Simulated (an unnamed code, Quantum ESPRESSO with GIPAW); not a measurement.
# How the field shapes the ⁴³Ca line of CaSeO₃

CaSeO₃, orthorhombic, space group Pnma (No. 62). GIPAW with PBEsol, as programmed for Quantum ESPRESSO, gave the shielding tensors, after the atoms had been relaxed in the given cell. The field gradients at the nuclei come from a PBEsol calculation by the unnamed code on the same atoms. Shifts (zero: Ca²⁺ in water) follow from the shieldings by a line fitted to 5 measured values of other solids, which scatter about it by 6.0 ppm. ⁴³Ca has spin 7/2. Drawn is its central transition under fast spinning, to second order in the quadrupolar coupling, with 0.37 ppm of broadening; dotted lines mark the isotropic shift.

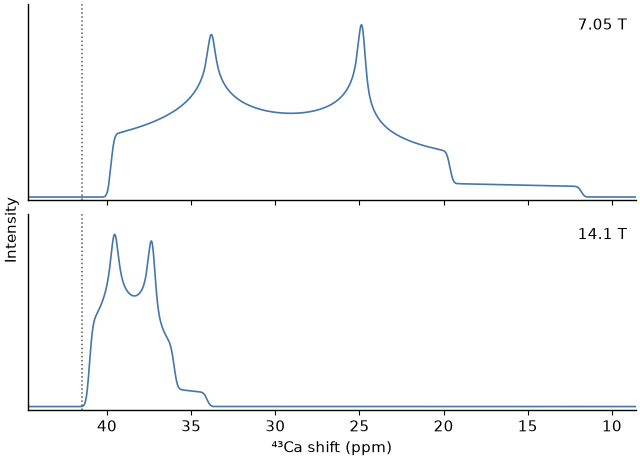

| site | neighbours | atoms in the computed cell | shift (ppm) | C_Q (MHz) | η |
| --- | --- | --- | --- | --- | --- |
| Ca | six O at 2.34 to 2.41 Å | 4 | 41.5 | 1.36 | 0.36 |

The steps and horns of the line aren't separate sites; they belong to crystallites turned differently against the field. The second-order effect pulls the line to the right of its isotropic position, the centre of gravity of Ca by 12.1 ppm at 7.05 T and by 3.0 ppm at 14.1 T. In ppm it falls with the square of the field, so the width shrinks by the same factor, 4.0. The structure is taken as given: this run doesn't tell whether it is the form that the compound takes at room conditions.

Wall times in the study that this comes from, which may hold more runs than are used here (PBEsol, CaSeO3, 20 atoms, k-mesh 3×2×4), on shared hosts:

| program | run | cutoff | hardware | wall time |
| --- | --- | --- | --- | --- |
| unnamed code | SCF and fields at the nuclei | 420 eV | 4 threads of Arm Neoverse V1 | 6.6 s |

Each time is that of one step. Some steps read the files of earlier runs, which need not all be listed here.

[This study's Quantum ESPRESSO runs used a patched development version (8.0dev).]
